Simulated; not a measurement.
# Neighbours in GdCo₂Ge₂, shell by shell

GdCo₂Ge₂ in the tetragonal space group I4/mmm, with a = 3.878 Å and c = 9.957 Å. The picture shows the structure after relaxing cell and atoms with LDA.

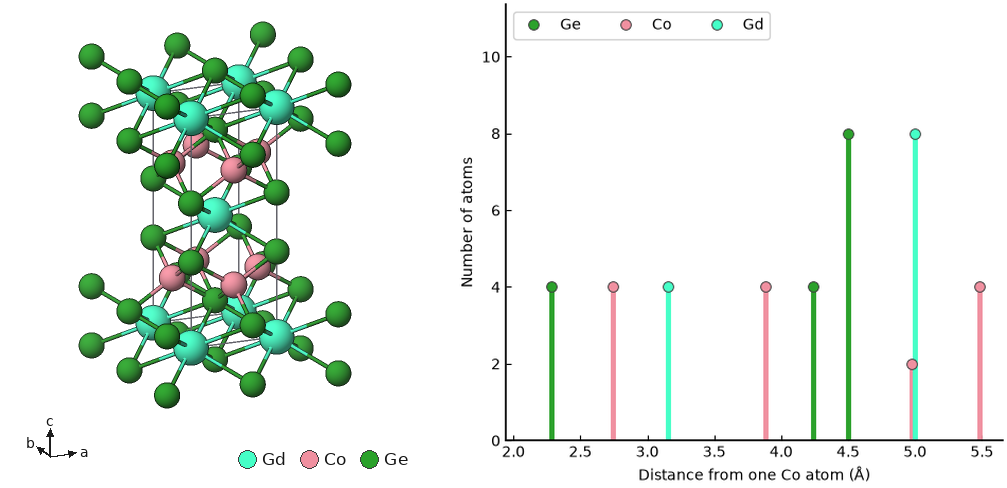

Counting outward from one Co, the atoms come in shells: 4 Ge at 2.28 Å, 4 Co at 2.74 Å, 4 Gd at 3.16 Å and 4 Co at 3.88 Å. A pair distribution function has its peaks at these distances, each broadened by the atoms' motion. The nearest other Co atoms lie 2.74 Å away, 1.20 times as far as the first shell.

| distance (Å) | element | atoms |
| --- | --- | --- |
| 2.285 | Ge | 4 |
| 2.742 | Co | 4 |
| 3.155 | Gd | 4 |
| 3.878 | Co | 4 |
| 4.239 | Ge | 4 |
| 4.501 | Ge | 8 |
| 4.978 | Co | 2 |
| 5.000 | Gd | 8 |
| 5.485 | Co | 4 |

Measured cost: 2.8 min on 4 threads of Arm Neoverse V1, shared host (cell relaxation, LDA, spin-polarised, GdCo2Ge2, 5 atoms, k-mesh 10×10×10, cutoff 420 eV).
